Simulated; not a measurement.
# Cubic BN: which phonons feel the volume

BN, cubic, space group F4̄3m (No. 216), with a = 3.580 Å. Phonons computed with LDA by linear response on a 4 × 4 × 4 mesh of wavevectors (a plane-wave cutoff of 420 eV and 12 × 12 × 12 k-points).

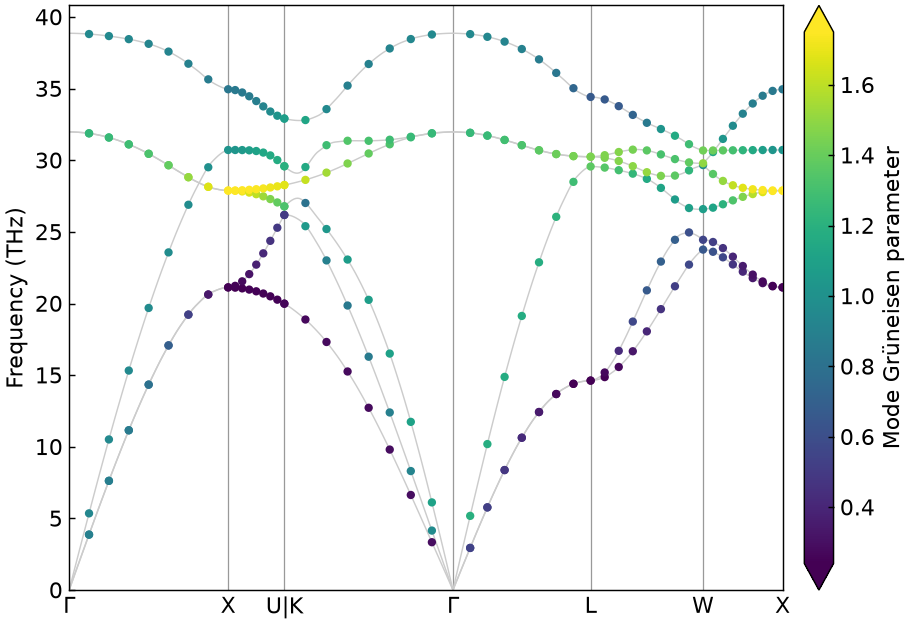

The Grüneisen parameter of a mode, −d ln ω / d ln V, tells how its frequency responds to a change of volume; here it comes from phonons at 98.5 and 101.5 % of the volume. Apart from Γ itself it runs on this path from 0.20 (at L, 14.62 THz) to 1.76 (at X, 27.88 THz). All the modes shown soften when the crystal expands.

Run time: 28 s on 8 threads of Arm Neoverse N1, shared host (DFPT phonons, LDA, BN, 2 atoms, k-mesh 12×12×12, cutoff 420 eV, q-mesh 4×4×4).
